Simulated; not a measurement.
# CaF2 (Fluorite): optical spectrum from first principles

Aim: the dielectric function of CaF2 (Fluorite), and the optical constants that follow from it.

Program: an electronic-structure code. Level of theory: DFT, PBE, plane-wave PAW, default files, scalar-relativistic, independent-particle optical response without local fields. Results are calculated unless marked as measured.

**1. The structure**

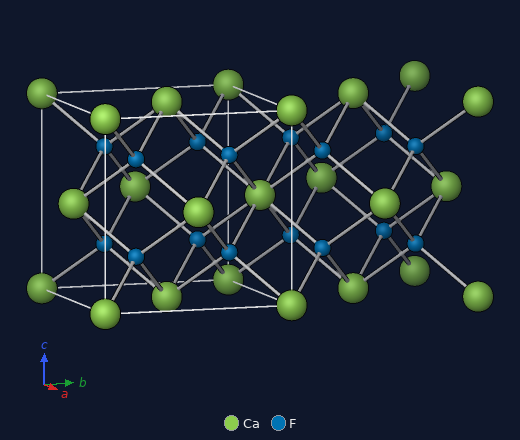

The cell as given, slightly off an axis (calcium green, fluorine blue). 1×2×1 cells are drawn. This picture shows the conventional cell, with its axes. Some periodic images of atoms are drawn too.

**2. Ground state and bands**

First the ground state: is it a metal or has it a gap?

This step: DFT, PBE, plane-wave PAW, default files, scalar-relativistic, ground state.

input.yaml reads:

```yaml
crystal:
  lattice:
    - [0.0, 2.731, 2.731]
    - [2.731, 0.0, 2.731]
    - [2.731, 2.731, 0.0]
  atoms:
    - { symbol: Ca, position: [0.0, 0.0, 0.0] }
    - { symbol: F, position: [0.75, 0.75, 0.75] }
    - { symbol: F, position: [0.25, 0.25, 0.25] }
kpoints:
  mp_grid: { grid: [8, 8, 8] }
  band_path:
    path:
      - [[0.0, 0.0, 0.0], [0.5, 0.0, 0.5], [0.5, 0.25, 0.75], [0.375, 0.375, 0.75], [0.0, 0.0, 0.0], [0.5, 0.5, 0.5], [0.625, 0.25, 0.625], [0.5, 0.25, 0.75], [0.5, 0.5, 0.5], [0.375, 0.375, 0.75]]
      - [[0.625, 0.25, 0.625], [0.5, 0.0, 0.5]]
    npoints: 5
scf:
  occupations: { method: fermi_dirac, width: 0.05 }
  n_extra_bands: 7
hamiltonian:
  xc: pbe
  pseudopotentials: { kind: paw }
output:
  forces: true
  stress: true
  populations: true
  write_bands: true
```

Started as:

```sh
dft run input.yaml --threads 4 --pin off --max-ram 8192MiB --backend cpu --events-out ev --progress --plain --runs-dir out
```

Numbers of over 12 decimals in the logs are rounded to 6 here.

The program printed:

```text
scf.n_extra_bands = 7 over 12 filled bands (N_el = 24.0): the run solves 19 bands
Engine: dft, aarch64-unknown-linux-gnu
Pseudopotentials: kind: paw
Pseudopotential: Ca, paw, valence charge 10, recommended cutoff 420 eV (normal), Ca.paw
Pseudopotential: F, paw, valence charge 7, recommended cutoff 420 eV (normal), F.paw
Functional definition: PBE
  parameter kappa = 0.804
  parameter beta = 0.066725
  exchange = pbe_x(kappa = kappa, mu = beta*pi^2/3)
  correlation = pbe_c(beta = beta)
Crystal: 3 atoms, lattice volume = 40.738 Å³
Basis set: ecut = 420 eV, 821 PW (Γ), exchange–correlation on 54×54×54 points (8 copies of the dense FFT grid, shifted against one another)
Bands: 19, of which v1, the nominal top of the filled ones, is band 12 counted from 1 (11 counted from 0)
Symmetry: 48 space group operations
Space group: Fm-3m (ITA 225), of the structure as read, at distance tolerance 3.4e-5 Å
k-points: 29 of 512
Non-local potential: Ca, projectors of the file, l = 0: 3, l = 1: 2, l = 2: 2
Non-local potential: F, projectors of the file, l = 0: 2, l = 1: 2, l = 2: 1
PAW form: soft (Blöchl's): semilocal exchange-correlation on the pseudo side does not see the compensation charge
PAW one-centre angular grid: Ca, 110 points (default); XC on 64 Gauss nodes
PAW one-centre angular grid: F, 110 points (default); XC on 64 Gauss nodes
Initial density: superposition of atomic densities (neutral atoms: chi_scale 0, normalization atom), corrected by the library's trained network
Initial wavefunctions: pseudopotential atomic-orbital guess
Functional: x = pbe(κ = 0.804, μ = 0.219515), c = pbe(β = 0.066725)
SCF iter   1: F=—  HF=-3439.803320 eV  |F-HF|=—  |Δ(HF+E_count)|=         —  Δρ=1.28e-3  dr2=5.03e-4  ethr=1.77e-3  ⟨swp⟩=8.1  Hψ=3535  notcnv=0  defer=1
preconditioner: auto → none  [insulator: Δε(μ)=7.307 eV  Ē_g=19.753 eV  σ=0.050 eV  W_gap=1.00  n_scr=14 (ndim 8)  ℏωp=27.3 eV  f_vac=0.118  D(μ)=0.00/eV (n_scr^D=0)  ε∞_Penn≈2.9]
SCF iter   2: F=—  HF=-3439.803898 eV  |F-HF|=—  |Δ(HF+E_count)|=   5.78e-4  Δρ=1.82e-3  dr2=9.81e-4  ethr=2.10e-6  ⟨swp⟩=2.0  Hψ=1120  notcnv=0  defer=1
SCF iter   3: F=—  HF=-3439.803673 eV  |F-HF|=—  |Δ(HF+E_count)|=   2.25e-4  Δρ=6.21e-4  dr2=1.35e-4  ethr=2.10e-6  ⟨swp⟩=2.0  Hψ=694  notcnv=0  defer=1
SCF iter   4: F=—  HF=-3439.803683 eV  |F-HF|=—  |Δ(HF+E_count)|=   9.45e-6  Δρ=2.10e-4  dr2=1.62e-5  ethr=5.61e-7  ⟨swp⟩=2.3  Hψ=687  notcnv=0  defer=1
SCF iter   5: F=—  HF=-3439.803421 eV  |F-HF|=—  |Δ(HF+E_count)|=   2.61e-4  Δρ=2.13e-5  dr2=2.01e-7  ethr=6.74e-8  ⟨swp⟩=2.0  Hψ=776  notcnv=0  defer=1
SCF iter   6: F=—  HF=-3439.803421 eV  |F-HF|=—  |Δ(HF+E_count)|=   5.83e-8  Δρ=2.16e-5  dr2=1.81e-7  ethr=4.17e-10  ⟨swp⟩=7.3  Hψ=2421  notcnv=0
SCF iter   7: F=-3439.803421 eV  HF=-3439.803421 eV  |F-HF|=2.50e-8  |Δ(HF+E_count)|=   4.79e-8  Δρ=8.43e-6  dr2=2.73e-8  ethr=4.17e-10  ⟨swp⟩=2.2  Hψ=1727  notcnv=0
SCF 1 converged in 7 iterations: F = -3439.803421 eV  dr2 = 2.73e-8
  greatest PAW one-centre occupation: 0.995 electrons in one spin orbital (limit 2), on the Ca atom at site 0 (counted from 0), in its partial waves of l = 0
NSCF: frozen V_eff on 52 k-points
SCF converged after 7 iterations
Free energy (F): -3439.803421 eV
Harris-Foulkes:  -3439.803421 eV  (|F-HF|=2.50e-8)
Internal energy: -3439.803421 eV  (E = F + TS)
E sigma→0 (E₀):  -3439.803421 eV
Fermi energy:    7.047518 eV
--- Per-component energies (eV) ---
  E_band       = -186.472179
  E_kinetic    = 694.018535
  E_local      = -1788.703614  (includes V_loc(G=0)·N_el)
  E_nonlocal   = 210.138155
  E_hartree    = 636.783163
  E_xc         = -299.060004
  E_vxc        = -378.627929  (∫ρ·V_xc dr)
  E_paw        = -1259.593402  (= ΣΔE_a)
  E_vpaw       = -196.871860  (= ΣTr[D̂ρ^β])
  E_aug_tail   = 0.004108  (compensation charges beyond the density's cutoff)
  E_ewald      = -1633.390363
  E_smearing   = -0.000000  (= −TS)
  E_closure    = 0.000000  (closes the sum)
  Σ components = -3439.803421   (vs F -3439.803421, Δ=0.00e0)
--- Forces (eV/Å), atoms counted from 1 ---
  atom   1  Ca    -0.00000000     0.00000000    -0.00000000
  atom   2  F      0.00000000    -0.00000000     0.00000000
  atom   3  F     -0.00000000     0.00000000    -0.00000000
  max |Σ_I F_I| component: 5.78e-18 eV/Å
--- Stress (GPa, compression-positive) ---
        2.205451       0.000000      -0.000000
        0.000000       2.205451      -0.000000
        0.000000       0.000000       2.205451
  P = ⅓ Tr σ = 2.2055 GPa (22.055 kbar)
--- Band table (eV; the first three rows and the last of 29) ---
  k-point 0: bands = [... 8 lower, 1.2230, 3.0721, 3.0721, 3.0721, 10.6272, 12.4973, 12.4973, 14.5513, ... 3 higher]
  k-point 1: bands = [... 8 lower, 1.3501, 2.8915, 3.0002, 3.0002, 11.0263, 12.5297, 12.5297, 14.4028, ... 3 higher]
  k-point 2: bands = [... 8 lower, 1.6499, 2.5141, 2.8184, 2.8184, 11.9287, 12.6069, 12.6069, 14.1676, ... 3 higher]
  k-point 28: bands = [... 8 lower, 2.2866, 2.2866, 3.0494, 3.2365, 11.7756, 13.0745, 13.2620, 13.2620, ... 3 higher]
--- Löwdin populations: 3 sites ---
  site symbol       q [e]
     0     Ca      8.2591
     1      F      7.7679
     2      F      7.7679
  spilling = 0.008545 (of n_electrons = 24.000000)
```

Run time: 0.84 s. Hardware: 4 threads of Arm Neoverse V1, shared host; peak memory 0.29 GiB; 2.7 s of CPU time.

In the SCF lines HF is the Harris–Foulkes energy and dr2 the Hartree energy of the density residual, in eV; the loop may stop once dr2 is under the threshold and the program's other checks hold. Hψ counts applications of the Hamiltonian.

This step gave:

| Quantity | Value |
| --- | --- |
| free energy | -3439.8034 eV |
| Fermi energy | 7.048 eV |
| gap by band count | 7.301 eV |
| electrons | 24 |
| symmetry operations | 48 |
| pressure | 2.205 GPa |
| gap on the k-mesh | 7.301 eV |
| volume | 40.74 Å³ |
| gap on the path | 7.301 eV |
| least direct gap on the path | 7.555 eV |

There is a gap, 7.30 eV on the path, so no carriers' term is needed. The cell is left with a pressure of 2.2 GPa, as it stands unrelaxed at this level.

The electronic bands at the labelled points (eV, zero at the Fermi level; v1 is the highest filled band, c1 the lowest empty one):

```csv
point,v4,v3,v2,v1,c1,c2,c3,c4
Γ,-5.83,-3.98,-3.98,-3.98,3.58,5.45,5.45,7.50
X,-5.37,-4.08,-4.08,-3.72,4.41,5.80,6.36,7.14
W,-4.76,-4.76,-4.00,-3.81,4.73,6.03,6.21,6.21
K,-5.22,-4.36,-4.16,-3.82,4.66,5.99,6.09,6.62
Γ,-5.83,-3.98,-3.98,-3.98,3.58,5.45,5.45,7.50
L,-5.01,-4.96,-4.56,-4.56,5.66,5.66,6.03,7.02
U,-5.22,-4.36,-4.16,-3.82,4.66,5.99,6.09,6.62
W,-4.76,-4.76,-4.00,-3.81,4.73,6.03,6.21,6.21
L,-5.01,-4.96,-4.56,-4.56,5.66,5.66,6.03,7.02
K,-5.22,-4.36,-4.16,-3.82,4.66,5.99,6.09,6.62
jump to U,-5.22,-4.36,-4.16,-3.82,4.66,5.99,6.09,6.62
X,-5.37,-4.08,-4.08,-3.72,4.41,5.80,6.36,7.14
```

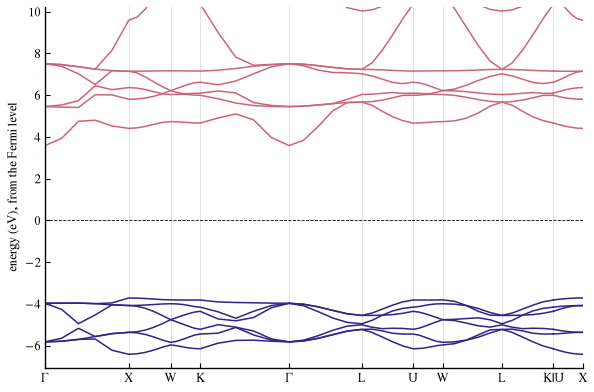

Electronic bands along the path; lines of filled and empty bands in two colours.

**3. Spectrum**

The spectrum is a sum over vertical transitions between filled and empty bands at the fixed density, so many empty bands are needed.

This step: DFT, PBE, plane-wave PAW, default files, scalar-relativistic, independent-particle optical response without local fields.

input.yaml, the sections that differ from step 2:

```yaml
kpoints:
  mp_grid: { grid: [8, 8, 8] }
scf:
  occupations: { method: fixed }
output:
  optics:
    e_range: [0, 14]
    de: 0.05
    sigma: 0.1
    nscf_kmesh: { grid: [8, 8, 8] }
    bands: { spectra_wanted_up_to: 14 }
# crystal, hamiltonian: as in step 2
```

The program printed:

```text
[...]
Crystal: 3 atoms, lattice volume = 40.738 Å³
Basis set: ecut = 420 eV, 821 PW (Γ)
Bands: 16, of which v1, the nominal top of the filled ones, is band 12 counted from 1 (11 counted from 0)
[... 1 set-up line as in the run before ...]
[...]
k-points: 29 of 512
[...]
SCF iter   1: F=—  HF=-3439.803479 eV  |F-HF|=—  |Δ(HF+E_count)|=         —  Δρ=9.60e-4  dr2=2.46e-4  ethr=1.77e-3  ⟨swp⟩=4.4  Hψ=2352  notcnv=0  defer=27
[...]
SCF iter  10: F=-3439.803766 eV  HF=-3439.803766 eV  |F-HF|=9.09e-13  |Δ(HF+E_count)|=  1.50e-11  Δρ=7.26e-9  dr2=1.40e-14  ethr=1.00e-12  ⟨swp⟩=5.0  Hψ=1869  notcnv=0
SCF 1 converged in 10 iterations: F = -3439.803766 eV  dr2 = 1.40e-14
[...]
NSCF: frozen V_eff on 29 k-points
output.optics: what the bands over the 25 summed would add to eps1, eps2 and the energy-loss function is held between a lower and an upper bound (11 Lanczos steps). eps1, eps2 and their loss function (loss_summed_bands) are given on every row as the summed bands alone make them. Along an axis, on a row where the two bounds hold the loss function to about 1 % of the greater of itself and 0.5 % of |1/eps|, its cell (loss_completed) is given, with the completed eps1 and eps2 that it is formed of (a cell that is left empty reads nan in the table and null in the record). The two bounds hold it so along every axis on all 281 rows up to 14.000 eV. [rest of the remark cut]
SCF converged after 10 iterations
Free energy (F): -3439.803766 eV
[...]
Internal energy: -3439.803766 eV  (E = F + TS)
E sigma→0 (E₀):  -3439.803766 eV
Fermi energy:    3.326297 eV
[...]
--- Band table (eV; the first three rows and the last of 29) ---
  k-point 0: bands = [... 8 lower, 1.2228, 3.0717, 3.0717, 3.0717, 10.6274, 12.4977, 12.4977, 14.5524]
  k-point 1: bands = [... 8 lower, 1.3499, 2.8911, 2.9999, 2.9999, 11.0265, 12.5301, 12.5301, 14.4039]
  k-point 2: bands = [... 8 lower, 1.6497, 2.5138, 2.8181, 2.8181, 11.9289, 12.6073, 12.6073, 14.1686]
  k-point 28: bands = [... 8 lower, 2.2863, 2.2863, 3.0491, 3.2362, 11.7758, 13.0749, 13.2631, 13.2631]
```

Elapsed: 4.4 s, on 4 threads; peak memory 0.56 GiB.

Numbers from this step:

- electronic dielectric constant ε∞, mean over x, y and z (by symmetry where fewer were run): 2.371
- absorption onset, first axis (α over 10⁴ cm⁻¹, or the direct gap if that lies higher): 7.556 eV
- main peak of Im epsilon, first axis: 10.76 eV
- least direct gap on the mesh: 7.556 eV
- bands summed: 25
- spectra valid up to: 21.95 eV
- program's estimate of the k-sum error in Im epsilon: 0.12 %
- electrons in the f-sum: 10.67

The Im ε, any direction by photon energy; read off at these points:

```csv
photon energy (eV),"Im ε, any direction"
7.0,0
8.0,0.369
9.0,0.651
10.0,4.50
10.2,5.40
10.8,5.47
11.0,3.28
12.0,2.05
12.2,2.57
13.0,0.671
14.0,0.225
```

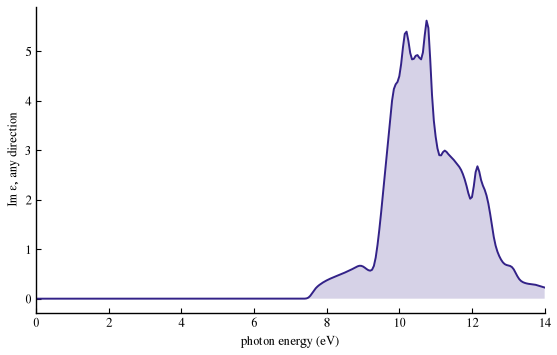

Im ε, any direction, plotted against photon energy.

The Re ε, any direction by photon energy:

```csv
photon energy (eV),"Re ε, any direction"
0,2.37
1,2.38
2,2.40
3,2.45
4,2.52
5,2.62
6,2.79
7,3.09
8,3.63
9,4.20
10,4.62
11,-0.147
12,0.450
13,0.0375
14,0.864
```

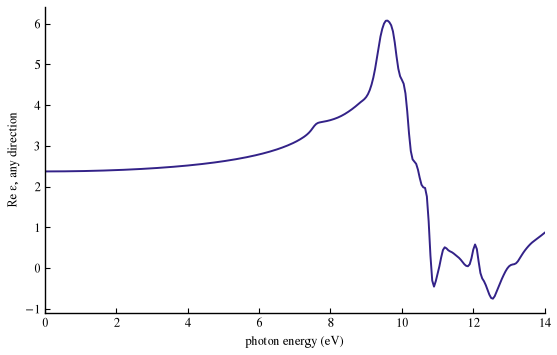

Re ε, any direction, plotted against photon energy.

Refractive index n and extinction k against photon energy:

```csv
photon energy (eV),n,k
0,1.54,0
1,1.54,0
2,1.55,0
3,1.56,0
4,1.59,0
5,1.62,0
6,1.67,0
7,1.76,0
8,1.91,0.0968
9,2.05,0.158
10,2.35,0.956
11,1.25,1.31
12,1.13,0.909
13,0.596,0.563
14,0.937,0.120
```

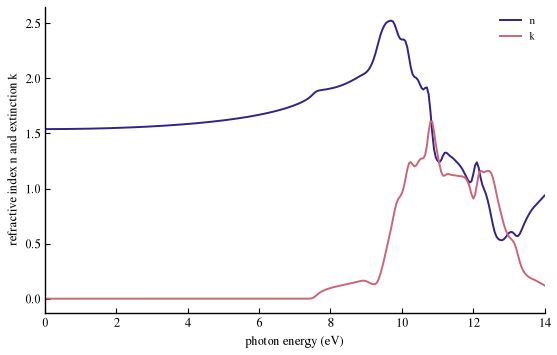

Refractive index n and extinction k, plotted against photon energy.

The loss function −Im 1/ε at q → 0, any direction has structure finer than the step of the table below, so its rows give means over 1 eV, whole bins alone (the curve runs from 0 to 14 eV). Peaks (eV: height): 13.2: 1.95.

Table of loss function −Im 1/ε at q → 0, any direction by energy loss; means over each step:

```csv
energy loss (eV),"loss function −Im 1/ε at q → 0, any direction"
7,8.1e-5
8,0.0247
9,0.0338
10,0.110
11,0.267
12,0.416
13,1.28
```

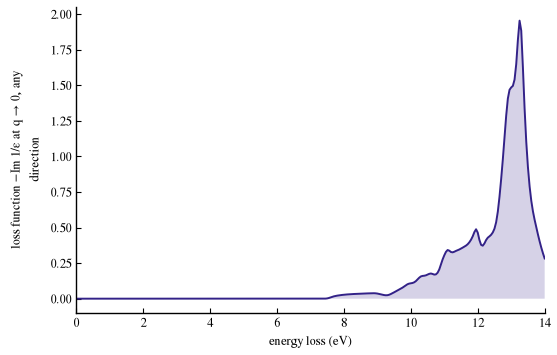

Loss function −Im 1/ε at q → 0, any direction against energy loss.

Values under 1 per cm are given as 1. Absorption coefficient, any direction against photon energy:

```csv
photon energy (eV),"absorption coefficient, any direction (1/cm)"
0.00,1
1.00,1
2.00,1
3.00,1
4.00,1
5.00,1
6.00,1
7.00,1
8.00,78481
9.00,1.4e5
10.00,9.7e5
11.00,1.5e6
12.00,1.1e6
13.00,7.4e5
14.00,1.7e5
```

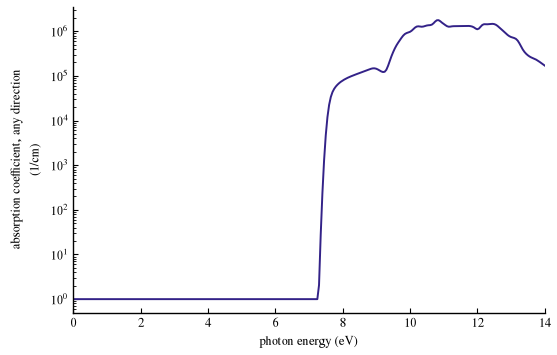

Absorption coefficient, any direction, plotted against photon energy.

From ε follow the optical constants at some laser and lamp lines:

```csv
wavelength (nm),n,k,R (%),1/α
1550,1.54,0.000,4.5,over 1 mm
1064,1.54,0.000,4.6,over 1 mm
800,1.55,0.000,4.6,over 1 mm
633,1.55,0.000,4.6,over 1 mm
532,1.55,0.000,4.7,over 1 mm
450,1.56,0.000,4.8,over 1 mm
193,1.70,0.000,6.7,over 1 mm
```

Through 1 µm of it, D65 light comes out colourless (x = 0.313, y = 0.329; 91 % transmitted).

The f-sum over the summed bands holds 10.7 of the cell's 24 electrons outside the frozen cores, 12 of which lie in bands more than 12 eV below the Fermi level, whose transitions come at higher energies. Up to 14 eV the strength has a mean oscillator energy of 10.7 eV, and these transitions give 54 % of ε∞ − 1 along x; the rest comes from higher ones.

**4. Outcome**

```yaml
gap_on_the_path: 7.30 eV
least_direct_gap_on_the_path: 7.56 eV
electronic_dielectric_constant_eps_infinity_mean_over_x_y_and_z_by_symmetry_where_fewer_were_run_independent_particles: 2.37
absorption_onset_first_axis_alpha_over_1e4_cm_minus1_or_the_direct_gap_if_that_lies_higher: 7.56 eV
main_peak_of_im_epsilon_first_axis: 10.8 eV
```

In words: At this level (PBE, independent particles) CaF2 has ε∞ = 2.37 and n = 1.54 at 1550 nm; absorption sets in near 7.6 eV, and Im ε peaks at 10.8 eV. The gap is indirect (7.30 eV), so absorption without phonons can begin only at the direct gap of 7.56 eV. Absorption passes 10⁴ cm⁻¹ from the direct gap on, 7.56 eV, in the ultraviolet, so the visible is passed. Distinct maxima of Im ε, read by a parabola through the highest points, lie at 10.18 eV (5.4), 10.76 eV (5.6) and 12.15 eV (2.7). The f-sum over the summed bands holds 10.7 of the cell's 24 electrons outside the frozen cores, 12 of which lie in bands more than 12 eV below the Fermi level, whose transitions come at higher energies. Up to 14 eV the strength has a mean oscillator energy of 10.7 eV, and these transitions give 54 % of ε∞ − 1 along x; the rest comes from higher ones. Through 1 µm of it, D65 light comes out colourless (x = 0.313, y = 0.329; 91 % transmitted). Excitons and phonon-assisted transitions are missing, and so are local fields; PBE gaps are as a rule too small, which pulls the onset down and ε∞ up. In the base run ε includes the program's bounded estimate of what the bands above those summed add.

[Logs are printed without paths, hosts, clocks, repeated set-up lines and the standing remarks that a program may print on its own settings, such as how far it seeks lower states.]

[Hosts, paths, dates, database ids (printed as entryN), source tags and the programs' standing remarks are cut or masked in the printed files.]
